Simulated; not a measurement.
## CdS (F-43m): S_Cd, q = +2

Wanted: the geometry of S_Cd at charge +2 in CdS (F-43m), and the states that it brings. We take a cell of 54 host atoms with 1 Cd taken out and 1 S put in.

Method: plane-wave PAW DFT, r2SCAN; relaxation and single points of a defect supercell at fixed charge in a uniform background.

### 1. The starting structure

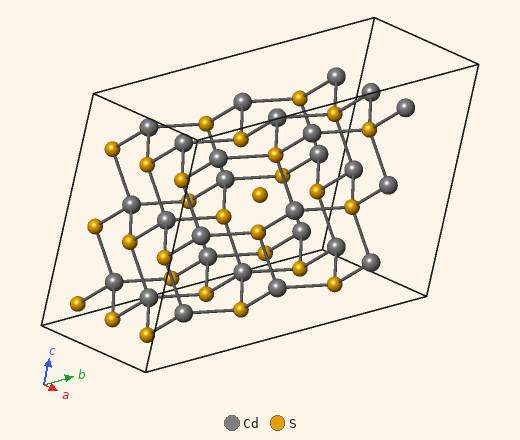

Start, viewed slightly off an axis; cadmium grey, sulfur orange.

The cell holds 54 atoms: 26 Cd and 28 S. Cell: a = 12.471 Å, b = 12.471 Å, c = 12.471 Å, α = 60.0°, β = 60.0°, γ = 60.0°. It derives from CdS (space group F-43m). Nearest the centre at fractional (0.667, 0.333, 0.667): S47 at 0.00 Å, S40 at 2.55 Å, S22 at 2.55 Å, S28 at 2.55 Å, S24 at 2.55 Å, Cd45 at 4.16 Å, Cd37 at 4.16 Å, Cd51 at 4.16 Å. The cell carries charge +2.

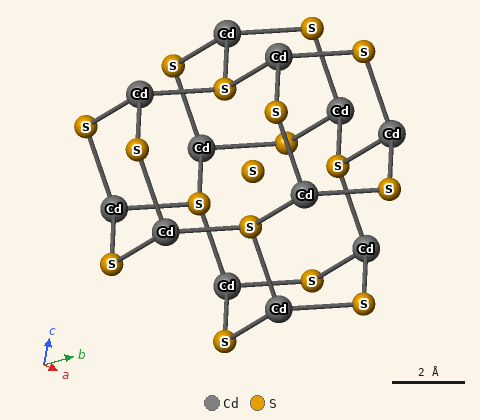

The atoms within 5 Å of the centre.

Screening for the image-charge correction: ε∞ = 6.49, ε0 = 10.34, computed on the host (DFPT, PBEsol, on the r2SCAN cell), and a cell off the functional's own equilibrium shifts the ionic part.

The cell's shortest repeat is 12.5 Å.

### 2. Relaxing the atoms, r2SCAN

Each atom starts 0.05 Å or so off its site in a random direction: a symmetric start keeps its symmetry, and would miss off-centre moves and Jahn–Teller distortions. Forces are taken at one point at (¼, ¼, ¼). The cell holds 2 electrons fewer than the neutral one, with a uniform background that keeps it neutral on the whole.

Input file qp2.relax/input.yaml:

```yaml
crystal:
  lattice:
    - [0.0, 8.81802939, 8.81802939]
    - [8.81802939, 0.0, 8.81802939]
    - [8.81802939, 8.81802939, 0.0]
  atoms:
    - { symbol: Cd, position: [0.0, 0.0, 0.0] }
    - { symbol: S, position: [0.25, 0.25, 0.25] }
    - { symbol: Cd, position: [0.0, 0.0, 0.33333333] }
    - { symbol: S, position: [0.25, 0.25, 0.58333333] }
    - { symbol: Cd, position: [0.0, 0.0, 0.66666667] }
    - { symbol: S, position: [0.25, 0.25, 0.91666667] }
    - { symbol: Cd, position: [0.0, 0.33333333, 0.0] }
    - { symbol: S, position: [0.25, 0.58333333, 0.25] }
    - { symbol: Cd, position: [0.0, 0.33333333, 0.33333333] }
    - { symbol: S, position: [0.25, 0.58333333, 0.58333333] }
    - { symbol: Cd, position: [0.0, 0.33333333, 0.66666667] }
    - { symbol: S, position: [0.25, 0.58333333, 0.91666667] }
    - { symbol: Cd, position: [0.0, 0.66666667, 0.0] }
    - { symbol: S, position: [0.25, 0.91666667, 0.25] }
    - { symbol: Cd, position: [0.0, 0.66666667, 0.33333333] }
    - { symbol: S, position: [0.25, 0.91666667, 0.58333333] }
    - { symbol: Cd, position: [0.0, 0.66666667, 0.66666667] }
    - { symbol: S, position: [0.25, 0.91666667, 0.91666667] }
    - { symbol: Cd, position: [0.33333333, 0.0, 0.0] }
    - { symbol: S, position: [0.58333333, 0.25, 0.25] }
    - { symbol: Cd, position: [0.33333333, 0.0, 0.33333333] }
    - { symbol: S, position: [0.58333333, 0.25, 0.58333333] }
    - { symbol: Cd, position: [0.33333333, 0.0, 0.66666667] }
    - { symbol: S, position: [0.58333333, 0.25, 0.91666667] }
    - { symbol: Cd, position: [0.33333333, 0.33333333, 0.0] }
    - { symbol: S, position: [0.58333333, 0.58333333, 0.25] }
    - { symbol: Cd, position: [0.33333333, 0.33333333, 0.33333333] }
    - { symbol: S, position: [0.58333333, 0.58333333, 0.58333333] }
    - { symbol: Cd, position: [0.33333333, 0.33333333, 0.66666667] }
    - { symbol: S, position: [0.58333333, 0.58333333, 0.91666667] }
    - { symbol: Cd, position: [0.33333333, 0.66666667, 0.0] }
    - { symbol: S, position: [0.58333333, 0.91666667, 0.25] }
    - { symbol: Cd, position: [0.33333333, 0.66666667, 0.33333333] }
    - { symbol: S, position: [0.58333333, 0.91666667, 0.58333333] }
    - { symbol: Cd, position: [0.33333333, 0.66666667, 0.66666667] }
    - { symbol: S, position: [0.58333333, 0.91666667, 0.91666667] }
    - { symbol: Cd, position: [0.66666667, 0.0, 0.0] }
    - { symbol: S, position: [0.91666667, 0.25, 0.25] }
    - { symbol: Cd, position: [0.66666667, 0.0, 0.33333333] }
    - { symbol: S, position: [0.91666667, 0.25, 0.58333333] }
    - { symbol: Cd, position: [0.66666667, 0.0, 0.66666667] }
    - { symbol: S, position: [0.91666667, 0.25, 0.91666667] }
    - { symbol: Cd, position: [0.66666667, 0.33333333, 0.0] }
    - { symbol: S, position: [0.91666667, 0.58333333, 0.25] }
    - { symbol: Cd, position: [0.66666667, 0.33333333, 0.33333333] }
    - { symbol: S, position: [0.91666667, 0.58333333, 0.58333333] }
    - { symbol: S, position: [0.66666667, 0.33333333, 0.66666667] }
    - { symbol: S, position: [0.91666667, 0.58333333, 0.91666667] }
    - { symbol: Cd, position: [0.66666667, 0.66666667, 0.0] }
    - { symbol: S, position: [0.91666667, 0.91666667, 0.25] }
    - { symbol: Cd, position: [0.66666667, 0.66666667, 0.33333333] }
    - { symbol: S, position: [0.91666667, 0.91666667, 0.58333333] }
    - { symbol: Cd, position: [0.66666667, 0.66666667, 0.66666667] }
    - { symbol: S, position: [0.91666667, 0.91666667, 0.91666667] }
  host:
    repeats: [3, 3, 3]
    atoms:
      - { symbol: Cd, position: [0.0, 0.0, 0.0] }
      - { symbol: S, position: [0.75, 0.75, 0.75] }
total_charge: 2
basis:
  ecutwfc: 500
  xc_grid: 2
hamiltonian:
  xc: r2scan
  pseudopotentials: { kind: paw, paw: { folder: soft_1 } }
kpoints:
  mp_grid: { grid: [1, 1, 1], shift: [0.25, 0.25, 0.25] }
scf:
  occupations: { method: fixed }
  max_iter: 100
output:
  forces: true
  charged_corrections:
    epsilon: 6.49
    static_epsilon: 10.34
    defect_position: [0.666667, 0.333333, 0.666667]
relax:
  f_tol: 0.02
  max_steps: 80
  random_displacement: { amplitude: 0.05, seed: 2307 }
checkpoint:
  write: "../qp2.relax.run"
  compress: false
  write_wavefunctions: true
  write_every: 100000
```

Command:

```
$ dft run input.yaml --threads 5 --pin off --max-ram 37683MiB --backend cuda --events-out ev --progress --plain --runs-dir out
```

Numbers of over 12 decimals in the logs are rounded to 6 here.

Log:

```text
[... repeated set-up lines and file paths are left out, and long positions are rounded to six places ...]
Engine: dft, x86_64-unknown-linux-gnu
Pseudopotentials: kind: paw
Pseudopotential: Cd, paw, valence charge 20, recommended cutoff 500 eV (meta_gga), soft_1/Cd.paw
Pseudopotential: S, paw, valence charge 6, recommended cutoff 500 eV (meta_gga), soft_1/S.paw
Functional definition: r2SCAN
  parameter k0 = 0.174
  parameter k1 = 0.065
  parameter a1 = 4.9479
  exchange = r2scan_x(k0 = k0, k1 = k1, a1 = a1)
  correlation = r2scan_c
device memory: the entry about to start is reckoned to put 6.4 GiB on a device that reports 66.6 GiB free
GPU FFT provider: cuFFT
GPU libraries: cuBLAS 13.8.2, cuFFT 12.4.0, cuSOLVER 12.3.4
Crystal: 54 atoms, lattice volume = 1371.338 Å³
Basis set: ecut = 500 eV, 34717 PW (Γ), exchange–correlation on 192×192×192 points (8 copies of the dense FFT grid, shifted against one another)
Bands: 412, of which v1, the nominal top of the filled ones, is band 343 counted from 1 (342 counted from 0)
Symmetry: 1 space group operations
k-points: 1
Non-local potential: Cd, projectors of the file, l = 0: 3, l = 1: 2, l = 2: 2, l = 3: 1
Non-local potential: S, projectors of the file, l = 0: 2, l = 1: 2, l = 2: 1
PAW form: soft (Blöchl's): semilocal exchange-correlation on the pseudo side does not see the compensation charge
PAW frozen core: Cd, regenerated for the run's functional (the file was generated under x = pbe(κ = 0.804, μ = 0.219515), c = pbe(β = 0.066725))
PAW frozen core: S, regenerated for the run's functional (the file was generated under x = pbe(κ = 0.804, μ = 0.219515), c = pbe(β = 0.066725))
PAW one-centre angular grid: Cd, 590 points (default); XC on 160 Gauss nodes
PAW one-centre angular grid: S, 302 points (default); XC on 160 Gauss nodes
Initial density: superposition of atomic densities (chi_scale 0.1, normalization cell, long waves kept (reshape's long-wave potential 0.33 eV rms))
Initial wavefunctions: pseudopotential atomic-orbital guess
GPU buffer pool allocated for 884736 grid points (all kernels)
GPU transforms: local potential: pruned to the plane-wave sphere, on 90×90×90; band sums: pruned to the plane-wave sphere, on 96×96×96
Functional: x = r2scan, c = r2scan; τ floored in thin density (d = 2e-4 eV/Å³)
SCF iter   1: F=—  HF=-240398.001279 eV  |F-HF|=—  |Δ(HF+E_count)|=         —  Δρ=4.54e-2  dr2=5.71e1  dr2_τ=6.97e-1  ethr=3.10e-3  ⟨swp⟩=5.0  Hψ=1191  notcnv=0  defer=66
preconditioner: auto → Resta (q_TF=auto, 2.431 Å⁻¹)  ε∞=4.1  [insulator: Δε(μ)=1.088 eV  Ē_g=12.427 eV  n_scr=330 (ndim 8)  ℏωp=21.9 eV  f_vac=0.076  ε∞_Penn≈4.1]
SCF iter   2: F=—  HF=-240387.251039 eV  |F-HF|=—  |Δ(HF+E_count)|=    1.08e1  Δρ=1.81e-2  dr2=5.70e0  dr2_τ=5.97e-1  ethr=3.10e-3  ⟨swp⟩=4.0  Hψ=705  notcnv=0  defer=67
SCF iter   3: F=—  HF=-240387.105092 eV  |F-HF|=—  |Δ(HF+E_count)|=   1.46e-1  Δρ=8.44e-3  dr2=1.13e0  dr2_τ=5.44e-2  ethr=8.31e-4  ⟨swp⟩=3.0  Hψ=701  notcnv=0  defer=67
SCF iter   4: F=—  HF=-240387.183724 eV  |F-HF|=—  |Δ(HF+E_count)|=   7.86e-2  Δρ=2.84e-3  dr2=2.11e-1  dr2_τ=1.31e-2  ethr=1.65e-4  ⟨swp⟩=3.0  Hψ=700  notcnv=0  defer=67
SCF iter   5: F=—  HF=-240387.199036 eV  |F-HF|=—  |Δ(HF+E_count)|=   1.53e-2  Δρ=1.33e-3  dr2=7.09e-2  dr2_τ=3.13e-3  ethr=3.07e-5  ⟨swp⟩=4.0  Hψ=592  notcnv=0  defer=67
SCF iter   6: F=—  HF=-240387.183036 eV  |F-HF|=—  |Δ(HF+E_count)|=   1.60e-2  Δρ=4.80e-4  dr2=4.26e-3  dr2_τ=2.00e-4  ethr=1.03e-5  ⟨swp⟩=3.0  Hψ=543  notcnv=0  defer=67
SCF iter   7: F=—  HF=-240387.203478 eV  |F-HF|=—  |Δ(HF+E_count)|=   2.04e-2  Δρ=2.65e-4  dr2=2.55e-3  dr2_τ=1.11e-4  ethr=6.21e-7  ⟨swp⟩=3.0  Hψ=589  notcnv=0  defer=67
SCF iter   8: F=—  HF=-240387.203306 eV  |F-HF|=—  |Δ(HF+E_count)|=   1.72e-4  Δρ=6.86e-5  dr2=1.11e-4  dr2_τ=4.78e-6  ethr=3.71e-7  ⟨swp⟩=3.0  Hψ=585  notcnv=0  defer=67
SCF iter   9: F=—  HF=-240387.203339 eV  |F-HF|=—  |Δ(HF+E_count)|=   3.35e-5  Δρ=3.11e-5  dr2=4.08e-5  dr2_τ=1.50e-6  ethr=1.62e-8  ⟨swp⟩=2.0  Hψ=586  notcnv=0  defer=67
SCF iter  10: F=-240387.203335 eV  HF=-240387.203338 eV  |F-HF|=2.95e-6  |Δ(HF+E_count)|=   1.28e-6  Δρ=1.31e-5  dr2=4.95e-6  dr2_τ=3.01e-7  ethr=1.46e-9  ⟨swp⟩=3.0  Hψ=1395  notcnv=0
SCF 1 converged in 10 iterations: F = -240387.203335 eV  dr2 = 4.95e-6
  greatest PAW one-centre occupation: 1.002 electrons in one spin orbital (limit 2), on the Cd atom at site 42 (counted from 0), in its partial waves of l = 0
relax step   1: F+E_penalty+E_count = -240387.20333526 eV  Δ(F+E_penalty+E_count) = +0.000e0 eV  max|allowed force component| = 1.105e0 eV/Å  Δτ_max = 0.0000 Å  (10 SCF iters, dr2 threshold 1.00e-5 eV, accepted)
[... the SCF cycles and remarks between the steps are left out from here to the last step ...]
relax step   2: F+E_penalty+E_count = -240388.21207548 eV  Δ(F+E_penalty+E_count) = -1.009e0 eV  max|allowed force component| = 5.901e-1 eV/Å  Δτ_max = 0.1666 Å  (6 SCF iters, dr2 threshold 7.63e-5 eV, accepted)
relax step   3: F+E_penalty+E_count = -240388.39196591 eV  Δ(F+E_penalty+E_count) = -1.799e-1 eV  max|allowed force component| = 3.375e-1 eV/Å  Δτ_max = 0.1879 Å  (6 SCF iters, dr2 threshold 2.18e-5 eV, accepted)
relax step   4: F+E_penalty+E_count = -240388.52574607 eV  Δ(F+E_penalty+E_count) = -1.338e-1 eV  max|allowed force component| = 3.806e-1 eV/Å  Δτ_max = 0.1529 Å  (6 SCF iters, dr2 threshold 3.25e-5 eV, accepted)
relax step   5: F+E_penalty+E_count = -240388.58082486 eV  Δ(F+E_penalty+E_count) = -5.508e-2 eV  max|allowed force component| = 9.660e-1 eV/Å  Δτ_max = 0.1954 Å  (6 SCF iters, dr2 threshold 4.74e-5 eV, accepted)
relax step   6: F+E_penalty+E_count = -240388.64842677 eV  Δ(F+E_penalty+E_count) = -6.760e-2 eV  max|allowed force component| = 2.195e-1 eV/Å  Δτ_max = 0.1424 Å  (5 SCF iters, dr2 threshold 1.00e-4 eV, accepted)
relax step   7: F+E_penalty+E_count = -240388.67264549 eV  Δ(F+E_penalty+E_count) = -2.422e-2 eV  max|allowed force component| = 1.227e-1 eV/Å  Δτ_max = 0.0877 Å  (7 SCF iters, dr2 threshold 3.01e-6 eV, accepted)
relax step   8: F+E_penalty+E_count = -240388.67684044 eV  Δ(F+E_penalty+E_count) = -4.195e-3 eV  max|allowed force component| = 1.615e-1 eV/Å  Δτ_max = 0.0415 Å  (7 SCF iters, dr2 threshold 9.41e-7 eV, accepted)
relax step   9: F+E_penalty+E_count = -240388.68597757 eV  Δ(F+E_penalty+E_count) = -9.137e-3 eV  max|allowed force component| = 1.332e-1 eV/Å  Δτ_max = 0.0933 Å  (7 SCF iters, dr2 threshold 8.14e-6 eV, accepted)
relax step  10: F+E_penalty+E_count = -240388.69173832 eV  Δ(F+E_penalty+E_count) = -5.761e-3 eV  max|allowed force component| = 5.423e-2 eV/Å  Δτ_max = 0.0492 Å  (6 SCF iters, dr2 threshold 1.21e-5 eV, accepted)
relax step  11: F+E_penalty+E_count = -240388.69343556 eV  Δ(F+E_penalty+E_count) = -1.697e-3 eV  max|allowed force component| = 3.099e-2 eV/Å  Δτ_max = 0.0281 Å  (7 SCF iters, dr2 threshold 4.87e-7 eV, accepted)
relax step  12: F+E_penalty+E_count = -240388.69312321 eV  Δ(F+E_penalty+E_count) = +3.123e-4 eV  max|allowed force component| = 2.945e-2 eV/Å  Δτ_max = 0.0399 Å  (8 SCF iters, rejected (line search))
relax step  13: F+E_penalty+E_count = -240388.69423512 eV  Δ(F+E_penalty+E_count) = -7.996e-4 eV  max|allowed force component| = 2.058e-2 eV/Å  Δτ_max = 0.0140 Å  (8 SCF iters, accepted)
SCF iter   1: F=—  HF=-240388.660656 eV  |F-HF|=—  |Δ(HF+E_count)|=         —  Δρ=3.76e-4  dr2=2.09e-3  dr2_τ=3.06e-2  ethr=2.51e-6  ⟨swp⟩=5.0  Hψ=965  notcnv=0  defer=67
SCF iter   2: F=—  HF=-240388.677237 eV  |F-HF|=—  |Δ(HF+E_count)|=   1.66e-2  Δρ=1.50e-4  dr2=1.94e-4  dr2_τ=3.61e-5  ethr=3.05e-7  ⟨swp⟩=2.0  Hψ=802  notcnv=0  defer=67
SCF iter   3: F=—  HF=-240388.676347 eV  |F-HF|=—  |Δ(HF+E_count)|=   8.90e-4  Δρ=8.10e-5  dr2=5.68e-5  dr2_τ=5.94e-6  ethr=2.83e-8  ⟨swp⟩=2.0  Hψ=687  notcnv=0  defer=66
SCF iter   4: F=—  HF=-240388.694665 eV  |F-HF|=—  |Δ(HF+E_count)|=   1.83e-2  Δρ=4.16e-5  dr2=2.97e-5  dr2_τ=1.70e-6  ethr=8.28e-9  ⟨swp⟩=2.0  Hψ=688  notcnv=0  defer=65
SCF iter   5: F=—  HF=-240388.694667 eV  |F-HF|=—  |Δ(HF+E_count)|=   1.89e-6  Δρ=1.05e-5  dr2=1.91e-6  dr2_τ=5.62e-8  ethr=4.33e-9  ⟨swp⟩=2.0  Hψ=688  notcnv=0  defer=65
SCF iter   6: F=—  HF=-240388.694667 eV  |F-HF|=—  |Δ(HF+E_count)|=   3.21e-7  Δρ=2.66e-6  dr2=1.53e-7  dr2_τ=2.66e-9  ethr=2.79e-10  ⟨swp⟩=2.0  Hψ=688  notcnv=0  defer=65
SCF iter   7: F=-240388.694667 eV  HF=-240388.694667 eV  |F-HF|=1.29e-8  |Δ(HF+E_count)|=   5.20e-8  Δρ=1.10e-6  dr2=2.18e-8  dr2_τ=1.38e-9  ethr=1.46e-11  ⟨swp⟩=4.0  Hψ=1338  notcnv=0
SCF 14 converged in 7 iterations: F = -240388.694667 eV  dr2 = 2.18e-8
relax step  14: F+E_penalty+E_count = -240388.69466713 eV  Δ(F+E_penalty+E_count) = -4.320e-4 eV  max|allowed force component| = 5.242e-3 eV/Å  Δτ_max = 0.0115 Å  (7 SCF iters, accepted)
NSCF: frozen V_eff on 1 k-points
the band table was solved once a step of the walk had ended and its energy, with any forces and stress, was formed, with the checks that follow a solve (2312 applications of the Hamiltonian). They found nothing against the state; [...]
iter 1 solved again at ethr=3.11e-12 eV; its pass at ethr=3.10e-3 eV (dr2=2.13e-8 eV) is discarded
SCF iter   1: F=—  HF=-240388.694667 eV  |F-HF|=—  |Δ(HF+E_count)|=         —  Δρ=1.10e-6  dr2=2.18e-8  dr2_τ=1.38e-9  ethr=3.11e-12  ⟨swp⟩=2.0  Hψ=1487  notcnv=0
SCF iter   2: F=-240388.694667 eV  HF=-240388.694667 eV  |F-HF|=1.57e-9  |Δ(HF+E_count)|=   2.68e-9  Δρ=3.57e-7  dr2=2.79e-9  dr2_τ=1.82e-10  ethr=3.11e-12  ⟨swp⟩=3.0  Hψ=1099  notcnv=0
SCF 15 converged in 2 iterations: F = -240388.694667 eV  dr2 = 2.79e-9
NSCF: frozen V_eff on 1 k-points
the band table was solved once a step of the walk had ended and its energy, with any forces and stress, was formed, with the checks that follow a solve (1640 applications of the Hamiltonian). They found nothing against the state; [...]
SCF converged after 2 iterations
Free energy (F): -240388.694667 eV
Harris-Foulkes:  -240388.694667 eV  (|F-HF|=1.57e-9)
Internal energy: -240388.694667 eV  (E = F + TS)
E sigma→0 (E₀):  -240388.694667 eV
Fermi energy:    6.151662 eV
--- Per-component energies (eV) ---
  E_band       = -14146.476877
  E_kinetic    = 14375.674912
  E_local      = -108318.075948  (includes V_loc(G=0)·N_el)
  E_nonlocal   = 4118.153226
  E_hartree    = 49306.237958
  E_xc         = -6189.222990
  E_vxc        = -8091.311767  (∫ρ·V_xc dr)
  E_paw        = -124444.545477  (= ΣΔE_a)
  E_vpaw       = -15347.187218  (= ΣTr[D̂ρ^β])
  E_aug_tail   = 0.000330  (compensation charges beyond the density's cutoff)
  E_vtau       = 503.792086  (kinetic-family band-sum trace: ∫τ·v_τ [+ j·A + Jᵃ·Aᵃ] dr)
  E_ewald      = -69219.159326
  E_core_change = -17.757351  (= ΣΔE_core)
  E_smearing   = -0.000000  (= −TS)
  E_closure    = -0.000000  (closes the sum)
  E_deformation_potential = 24.717523  (in the stress; not in F)
  Σ components = -240388.694667   (vs F -240388.694667, Δ=0.00e0)
--- Forces (eV/Å), atoms counted from 1 ---
  atom   1  Cd     0.00242413    -0.00087954    -0.00094230
  atom   2  S     -0.00176383     0.00067084     0.00059294
  [... 19 atoms left out ...]
  atom  22  S     -0.00188729    -0.00011027    -0.00185455
  [... 1 atom left out ...]
  atom  24  S     -0.00169309     0.00215495     0.00293089
  atom  25  Cd     0.00124634    -0.00071732    -0.00102853
  [... 2 atoms left out ...]
  atom  28  S     -0.00053391     0.00086441    -0.00071419
  [... 8 atoms left out ...]
  atom  37  Cd    -0.00231554     0.00002441     0.00156896
  [... 2 atoms left out ...]
  atom  40  S     -0.00521848     0.00042888    -0.00227056
  atom  41  Cd     0.00154847    -0.00152539     0.00102426
  [... 1 atom left out ...]
  atom  43  Cd     0.00094399     0.00054268     0.00187312
  [... 3 atoms left out ...]
  atom  47  S      0.00296937     0.00063690    -0.00067491
  [... 5 atoms left out ...]
  atom  53  Cd     0.00054011     0.00018710    -0.00144378
  [... 1 atom left out ...]
  max |Σ_I F_I| component: 1.79e-3 eV/Å
--- Charged-cell corrections in eV (Makov–Payne, q = +2.000 e, ε = 10.340) ---
  F (periodic)     = -240388.694667  (uncorrected; the corrections below are reported, never added to it)
  E_corr1          = +0.724079  (monopole, q²α_M/2εL)
  F Makov-Payne    = -240387.970588  (F + E_corr1; no measured alignment; for a localised charge, not one spread in a band: unchecked)
  no potential alignment in this run, which stands beside a crystal: run the host's input off dft write-host-input, and read the two finished runs by dft place-levels (neither reads a slab, a wire or a sheet, whose cell leaves a vacuum)
--- Band table (eV) ---
  k-point 0: bands = ["-98.1964", "-98.1104", "-98.1052", "-98.0513", [... 404 left out ...] "13.8197", "13.8269", "13.8471", "13.8635"]
--- Relaxed structure (14 steps of the walk, 13 accepted, 0 SCFs on fresh bases) ---
  F+E_penalty+E_count = -240388.69466713 eV   max|allowed force component| = 5.242e-3 eV/Å
  atoms:
    - { symbol: Cd, position: [0.001374, -0.002306, 0.000905] }
    - { symbol: S, position: [0.249273, 0.250118, 0.252765] }
    [... 19 atoms left out ...]
    - { symbol: S, position: [0.616101, 0.262004, 0.594726] }
    [... 1 atom left out ...]
    - { symbol: S, position: [0.585882, 0.240181, 0.925247] }
    - { symbol: Cd, position: [0.335704, 0.331898, 0.000752] }
    [... 2 atoms left out ...]
    - { symbol: S, position: [0.586588, 0.591154, 0.573354] }
    [... 8 atoms left out ...]
    - { symbol: Cd, position: [0.669041, -0.007579, 0.006686] }
    [... 2 atoms left out ...]
    - { symbol: S, position: [0.893638, 0.253956, 0.586467] }
    - { symbol: Cd, position: [0.677373, -0.021674, 0.679084] }
    [... 1 atom left out ...]
    - { symbol: Cd, position: [0.663050, 0.332315, 0.005717] }
    [... 3 atoms left out ...]
    - { symbol: S, position: [0.684389, 0.326064, 0.658782] }
    [... 5 atoms left out ...]
    - { symbol: Cd, position: [0.663467, 0.671788, 0.665915] }
    [... 1 atom left out ...]
```

It took 25 s on 1 × NVIDIA H100 80GB HBM3 with 5 threads of AMD EPYC 7R13 (Zen 3), shared host; peak memory 2.3 GiB; 35 s of CPU time.

(Part 1 of 2 ends here.)

[Logs are printed without paths, hosts, clocks, repeated set-up lines and the standing remarks that a program may print on its own settings, such as how far it seeks lower states.]

[Hosts, paths, dates, database ids (printed as entryN), source tags and the programs' standing remarks are cut or masked in the printed files.]

[A defect's name tells the site on which it was built; relaxed atoms can leave that site.]

[For some hosts the program warned that the k-mesh of the response run may be too coarse for force constants and the static dielectric constant; such warnings are not shown here.]
